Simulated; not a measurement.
# How the atoms sit in KS

KS in the hexagonal space group P6̄2m, a = 8.463 Å and c = 5.711 Å. Cell and atoms were relaxed with PBEsol.

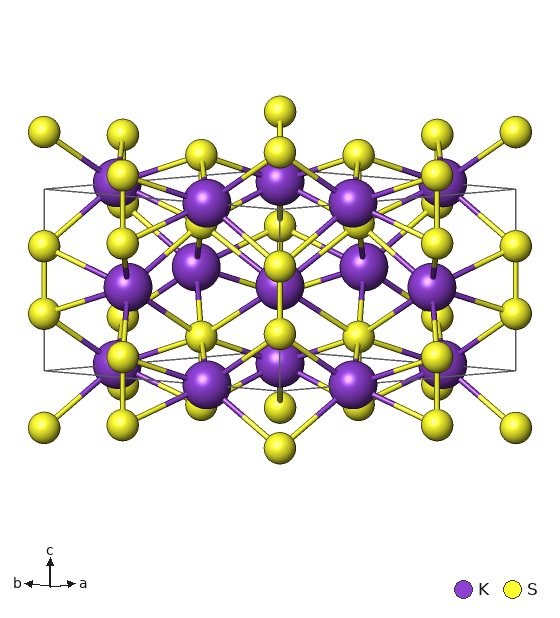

The frame is the conventional cell. Atoms beyond the cell are drawn where they complete the neighbours of those inside.

Around each K lie six S, 3.12–3.26 Å away. Each S is bound to six K and one S. The bonds link all atoms into one three-dimensional net.

The conventional cell holds 6 formula units in 354.3 Å³, which makes a density of 2.00 g/cm³. Whether KS takes this structure at room conditions isn't tested here.

Measured cost: 23 s on 4 threads of Arm Neoverse V1, shared host (cell relaxation, PBEsol, KS, 12 atoms, k-mesh 4×4×5, cutoff 420 eV).
